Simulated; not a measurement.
# The AlP/InP superlattice along [001]: levels across the interface, part 3 of 3

How do the two sides of the AlP/InP superlattice along [001] line up? Spin–orbit coupling is left out of the bands throughout.

DFT, LDA, plane-wave PAW, scalar-relativistic; PAW set soft_1.

So far: Set-up; Relaxing the atoms; Layer-resolved bands, DOS and potential.

### Step 3. Layer-resolved bands, DOS and potential (continued)

How the area divides among the shells (%):

```csv
shell,21.2 eV,150 eV,1486.7 eV,8047.8 eV,9251.7 eV
Al 3s,3.1,2.4,0.8,1.8,2.0
Al 3p,2.9,3.2,0.2,0.1,0.1
P 3s,4.7,14.9,5.8,14.6,15.8
P 3p,74.4,40.5,3.5,1.9,1.8
In 5s,0.2,1.7,1.5,10.0,11.9
In 5p,14.8,0.8,1.1,4.1,4.5
In 4d,0.0,36.5,87.0,67.5,64.0
```

Regions along c: AlP middle from 2.4 to 6.2 Å, InP middle from 12.9 to 16.9 Å.

The largest force component on a free atom is 0.029 eV/Å, so the atoms are at rest for these settings too.

### Step 4. An end member: AlP

System of this step: AlP. Symmetry: I-4m2, No. 119, tetragonal system. The conventional cell has a = 4.144 Å, b = 4.144 Å, c = 5.000 Å, α = 90.00°, β = 90.00°, γ = 90.00°. Nearest to Al lie 4 P at 2.42 Å. P has 4 Al at 2.42 Å nearest. Farther neighbours are not listed.

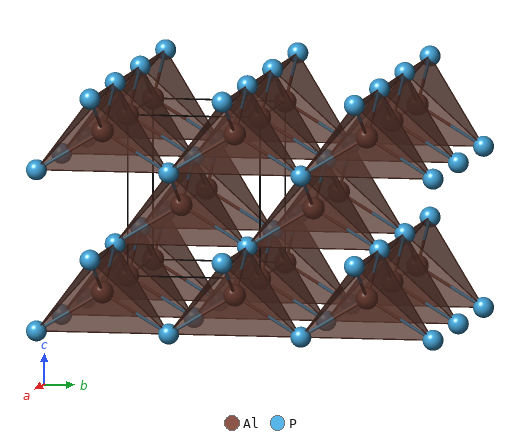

The cell of this step (aluminium brown, phosphorus blue). 2×2×1 cells are drawn. Some periodic images of atoms are drawn too.

The pure end member fixes one end of the scale.

Contents of input.yaml:

```yaml
crystal:
  lattice:
    - [4.1443528445, 0.0, 0.0]
    - [0.0, 4.1443528445, 0.0]
    - [0.0, 0.0, 5.0]
  atoms:
    - { symbol: Al, position: [0.0, 0.0, 0.0] }
    - { symbol: P, position: [0.5, 0.0, 0.25] }
    - { symbol: Al, position: [0.5, 0.5, 0.5] }
    - { symbol: P, position: [0.0, 0.5, 0.75] }
kpoints:
  mp_grid: { grid: [8, 8, 6] }
scf:
  occupations: { method: fermi_dirac, width: 0.02 }
  n_extra_bands: 8
hamiltonian:
  xc: lda
  pseudopotentials: { kind: paw, paw: { folder: soft_1 }, xc_functional: pbe }
output:
  forces: true
  stress: true
  write_potential: true
  volumetric_format: []
  dos:
    projected: true
    de: 0.05
    e_range: [-30, 12]
    nscf_kmesh: { grid: [12, 12, 10] }
```

On the command line:

```console
$ dft run input.yaml --threads 4 --pin off --max-ram 11264MiB --backend cpu --events-out ev --progress --plain --runs-dir out
```

Numbers of over 12 decimals in the logs are rounded to 6 here.

What it wrote:

```text
[...]
Crystal: 4 atoms, lattice volume = 85.878 Å³
Basis set: ecut = 420 eV, 1665 PW (Γ)
Bands: 16, of which v1, the nominal top of the filled ones, is band 8 counted from 1 (7 counted from 0)
Symmetry: 16 space group operations
[...]
k-points: 60 of 384 (time reversal used)
[...]
SCF iter   1: F=—  HF=-2480.420471 eV  |F-HF|=—  |Δ(HF+E_count)|=         —  Δρ=4.14e-2  dr2=2.02e0  ethr=3.10e-3  ⟨swp⟩=7.2  Hψ=7091  notcnv=0
[...]
SCF iter   6: F=-2479.739965 eV  HF=-2479.739965 eV  |F-HF|=3.73e-8  |Δ(HF+E_count)|=   1.83e-7  Δρ=7.36e-6  dr2=5.65e-8  ethr=6.25e-10  ⟨swp⟩=17.4  Hψ=8296  notcnv=0
SCF 1 converged in 6 iterations: F = -2479.739965 eV  dr2 = 5.65e-8
[...]
SCF converged after 6 iterations
Free energy (F): -2479.739965 eV
[...]
Internal energy: -2479.739965 eV  (E = F + TS)
E sigma→0 (E₀):  -2479.739965 eV
Fermi energy:    5.153690 eV
[...]
--- Stress (GPa, compression-positive) ---
       -8.662176       0.000000      -0.000000
        0.000000      -8.662176      -0.000000
       -0.000000      -0.000000      -0.959386
  P = ⅓ Tr σ = -6.0946 GPa (-60.946 kbar)
--- Band table (eV; the first three rows and the last of 60) ---
  k-point 0: bands = [... 4 lower, 1.7427, 4.2109, 4.2109, 4.7823, 5.5396, 5.7786, 6.8806, 8.7425, ... 4 higher]
  k-point 1: bands = [... 4 lower, 1.8572, 3.9471, 3.9471, 4.0428, 5.5522, 6.2775, 7.6246, 8.3346, ... 4 higher]
  k-point 2: bands = [... 4 lower, 2.1916, 2.8794, 3.3527, 3.3527, 5.8873, 7.3550, 7.3756, 8.7129, ... 4 higher]
  k-point 59: bands = [... 4 lower, 1.3402, 1.3402, 1.6789, 1.6789, 9.6718, 9.6718, 10.8490, 10.8490, ... 4 higher]
```

Run time: 5.2 s. Hardware: 4 threads of Intel Xeon Platinum 8259CL at 2.50GHz (Skylake/Cascade Lake), shared host; peak memory 0.46 GiB.

This step gave:

| Quantity | Value |
| --- | --- |
| free energy | -2479.7400 eV |
| Fermi energy | 5.154 eV |
| symmetry operations | 16 |
| pressure | -6.095 GPa |
| gap on the k-mesh | 0.7574 eV |
| share of occupied states in no projected shell | 0.007 of the occupied states in the window |

Maxima picked by a test of local sharpness, so broad peaks and shoulders can be missing; peaks within 0.45 eV of a curve's cut are left out. Valence peaks, by row:

```csv
photon energy (eV),binding energy (eV),height (% of the maximum within 13 eV),main shell,its share (%)
21.2,9.887,18.62,P 3s,62.81
21.2,5.237,70.19,P 3p,78.5
21.2,1.737,100,P 3p,96.46
100,9.787,70.67,P 3s,79.53
100,5.237,73.33,P 3p,66.02
100,1.787,100,P 3p,84.61
1487,9.787,100,P 3s,92.28
1487,5.237,44.71,Al 3s,53.26
5415,9.787,100,P 3s,94.29
5415,5.187,31.97,Al 3s,67.02
5415,2.987,13.54,P 3s,38.21
```

From the valence-band maximum. The planar mean, electrostatic potential by z:

```csv
z (Å),"planar mean, electrostatic potential (eV)"
0.0,-0.104
0.5,-1.89
1.0,-3.92
1.5,-3.92
2.0,-1.89
2.5,-0.104
3.0,-1.89
3.5,-3.92
4.0,-3.92
4.5,-1.89
```

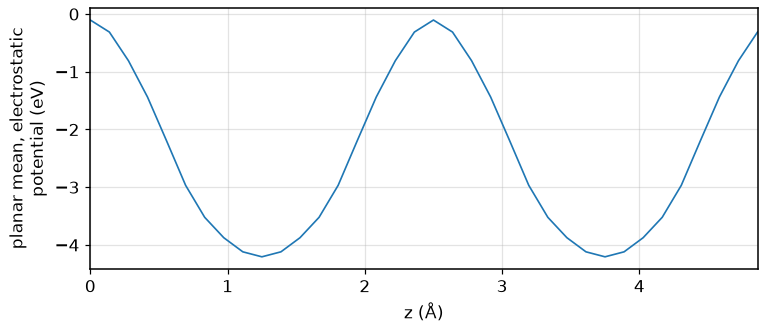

Planar mean, electrostatic potential, plotted against z.

Recipe: projected DOS times atomic cross section and asymmetry factor (linear light, 10° from the polarisation), occupied states only, Fermi edge at 20 K, a Lorentzian width of 0.2 eV growing by 0.05 eV per eV of binding energy, and a resolution of 0.15 eV. Curves are cut 10 eV under the photon energy, above any shell that the free atom's threshold puts out of reach, or at the lower edge of the window: 11.2 eV at 21.2 eV, 13.1 eV at 100 eV, 13.1 eV at 1486.7 eV and 13.1 eV at 5414.7 eV. Matrix elements of the solid and inelastic losses aren't modelled, nor non-dipole terms, which matter above 3 keV.

How the area divides among the shells (%):

```csv
shell,21.2 eV,100 eV,1486.7 eV,5414.7 eV
Al 3s,8.0,8.0,16.9,19.4
Al 3p,1.9,10.2,2.5,0.6
P 3s,6.0,23.1,56.5,72.9
P 3p,84.1,58.7,24.1,7.0
```

### Step 5. An end member: InP

System of this step: InP. It takes space group F-43m (No. 216, cubic). The conventional cell has a = 5.861 Å, b = 5.861 Å, c = 5.861 Å, α = 90.00°, β = 90.00°, γ = 90.00°. Nearest to In lie 4 P at 2.54 Å. Nearest to P lie 4 In at 2.54 Å. Farther neighbours are not listed.

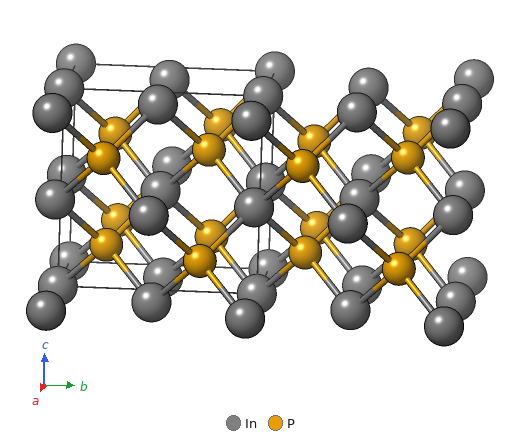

The cell of this step (indium grey, phosphorus orange). Bonds to atoms that aren't drawn are left out. 2×2×1 conventional cells are drawn. Some periodic images of atoms are drawn too.

The pure end member fixes one end of the scale.

input.yaml, the sections that differ from step 4:

```yaml
crystal:
  lattice:
    - [4.1443528445, 0.0, 0.0]
    - [0.0, 4.1443528445, 0.0]
    - [0.0, 0.0, 5.861]
  atoms:
    - { symbol: In, position: [0.0, 0.0, 0.0] }
    - { symbol: P, position: [0.5, 0.0, 0.25] }
    - { symbol: In, position: [0.5, 0.5, 0.5] }
    - { symbol: P, position: [0.0, 0.5, 0.75] }
output:
  forces: true
  stress: true
  write_potential: true
  volumetric_format: []
  dos:
    projected: true
    de: 0.05
    e_range: [-30, 12]
    nscf_kmesh: { grid: [12, 12, 8] }
# kpoints, scf, hamiltonian: as in step 4
```

What it wrote:

```text
[...]
Crystal: 4 atoms, lattice volume = 100.667 Å³
Basis set: ecut = 420 eV, 1923 PW (Γ)
Bands: 26, of which v1, the nominal top of the filled ones, is band 18 counted from 1 (17 counted from 0)
Symmetry: 16 space group operations
[...]
k-points: 60 of 384 (time reversal used)
[...]
SCF iter   1: F=—  HF=-12367.701706 eV  |F-HF|=—  |Δ(HF+E_count)|=         —  Δρ=3.23e-2  dr2=1.55e0  ethr=3.10e-3  ⟨swp⟩=8.3  Hψ=9145  notcnv=0
[...]
SCF iter   7: F=-12367.201025 eV  HF=-12367.201025 eV  |F-HF|=7.39e-9  |Δ(HF+E_count)|=   2.34e-7  Δρ=3.26e-6  dr2=9.99e-9  ethr=2.78e-10  ⟨swp⟩=17.5  Hψ=12427  notcnv=0
SCF 1 converged in 7 iterations: F = -12367.201025 eV  dr2 = 9.99e-9
[...]
SCF converged after 7 iterations
Free energy (F): -12367.201025 eV
[...]
Internal energy: -12367.201025 eV  (E = F + TS)
E sigma→0 (E₀):  -12367.201025 eV
Entropy (-TS):   -0.000000 eV (-0.000 meV/atom)
Fermi energy:    7.025600 eV
[...]
--- Stress (GPa, compression-positive) ---
       -1.195170       0.000000      -0.000000
        0.000000      -1.195170       0.000000
        0.000000       0.000000      -1.217372
  P = ⅓ Tr σ = -1.2026 GPa (-12.026 kbar)
--- Band table (eV; the first three rows and the last of 60) ---
  k-point 0: bands = [... 14 lower, 4.4163, 6.7737, 6.7740, 6.7740, 7.2538, 8.3739, 8.8901, 10.7328, ... 4 higher]
  k-point 1: bands = [... 14 lower, 4.5253, 5.7517, 6.5126, 6.5126, 8.2555, 8.4319, 9.0678, 10.3934, ... 4 higher]
  k-point 2: bands = [... 14 lower, 4.8426, 4.8426, 5.9403, 5.9403, 8.6594, 9.2862, 9.4804, 9.7309, ... 4 higher]
  k-point 59: bands = [... 14 lower, 3.7700, 3.7700, 3.7998, 3.7998, 10.9529, 10.9529, 11.0389, 11.0389, ... 4 higher]
```

Run time: 8.4 s. Hardware: 4 threads; peak memory 0.52 GiB; 32 s of CPU time.

Numbers from this step:

| Quantity | Value |
| --- | --- |
| free energy | -12367.2010 eV |
| Fermi energy | 7.026 eV |
| pressure | -1.203 GPa |
| gap on the k-mesh | 0.4798 eV |
| share of occupied states in no projected shell | 0.0024 of the occupied states in the window |

From the valence-band maximum. Table of planar mean, electrostatic potential by z:

```csv
z (Å),"planar mean, electrostatic potential (eV)"
0.00,-4.20
0.44,-3.28
0.88,-2.41
1.32,-3.63
1.76,-3.28
2.20,-2.37
2.64,-3.77
3.08,-4.09
3.52,-2.73
3.96,-2.79
4.40,-3.74
4.84,-2.79
5.27,-2.73
5.71,-4.09
```

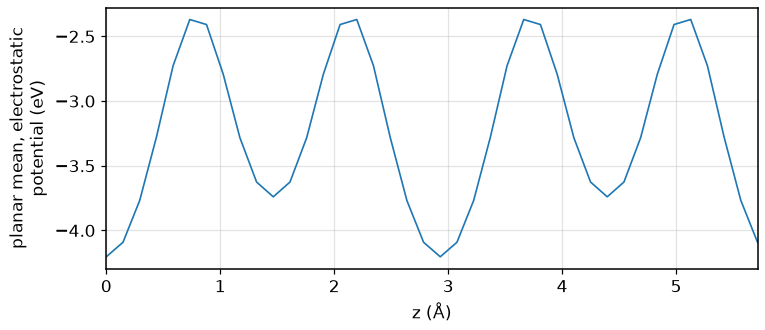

Planar mean, electrostatic potential against z.

The spectra weight each projected shell by its atomic cross section (Dirac–Hartree–Slater) and angular factor, for linear light with the analyser at 0° from the polarisation. Broadening, on top of any smearing of the DOS itself: a Gaussian of 0.35 eV and a Lorentzian of 0.1 eV plus 0 times the binding energy (full widths), Fermi edge at 77 K. Curves are cut 10 eV under the photon energy, above any shell that the free atom's threshold puts out of reach, or at the lower edge of the window: 11.2 eV at 21.2 eV, 15.8 eV at 150 eV, 15.8 eV at 900 eV, 15.8 eV at 1486.7 eV and 15.8 eV at 5414.7 eV. Dipole terms alone, which is rough above 3 keV; no background, satellites or final-state effects.

How the area divides among the shells (%):

```csv
shell,21.2 eV,150 eV,900 eV,1486.7 eV,5414.7 eV
In 5s,0.1,5.6,1.4,2.0,9.7
In 5p,29.4,1.4,1.0,1.4,4.1
In 4d,0.0,12.1,92.0,91.0,76.1
P 3s,4.9,24.7,3.4,4.0,9.3
P 3p,65.6,56.1,2.3,1.6,0.8
```

Cross sections used, in Mb an electron:

```csv
shell,21.2 eV,150 eV,900 eV,1486.7 eV,5414.7 eV
In 5s,0.0079,0.016,0.0012,5.0e-4,4.3e-5
In 5p,0.37,0.0050,5.8e-4,2.4e-4,1.4e-5
In 4d,-,0.037,0.011,0.0031,5.7e-5
P 3s,0.075,0.054,0.0022,7.5e-4,3.1e-5
P 3p,0.40,0.052,7.2e-4,1.6e-4,2.0e-6
```

### Step 6. Results

In words: No offset is given: the bulk runs kept a spacing along [001] that differs by 1.5 % from that of the relaxed layers, so they aren't the layers' strain state. A full set of core levels wasn't obtained in this session. At 21.2 eV the valence spectrum has its highest listed peaks within 10.8 eV at 1.3 eV (P 3p), 1.8 eV (P 3p), 2.0 eV (P 3p), 3.1 eV (P 3p) and 5.6 eV (P 3p). At 1486.7 eV the valence spectrum has its highest listed peaks within 13 eV at 1.4 eV (P 3p), 1.8 eV (P 3p), 2.1 eV (P 3p), 5.6 eV (mixed, In 5s leading) and 9.7 eV (P 3s), and the deeper In 4d line at 14.1 eV is higher still (without the spin–orbit splitting that a measurement shows). The shell named is the one with most of the intensity, cross sections included, not always the one with most states there. In the main run, from 1486.7 eV towards hard X-rays the In 5s share grows by 10 points, as its cross section falls more slowly with photon energy than those of the shells it gains on. Semilocal functionals put filled localised shells such as In 4d too near the top of the filled states. Spin–orbit coupling is left out, which matters for the heavy atoms here.

[Logs are printed without paths, hosts, clocks, repeated set-up lines and the standing remarks that a program may print on its own settings, such as how far it seeks lower states.]

[Hosts, paths, dates, database ids (printed as entryN), source tags and the programs' standing remarks are cut or masked in the printed files.]

[Maps of the electrostatic potential energy from the program leave out the sawtooth potential of an applied field or a dipole correction, so their vacuum need not be flat; work functions include it.]
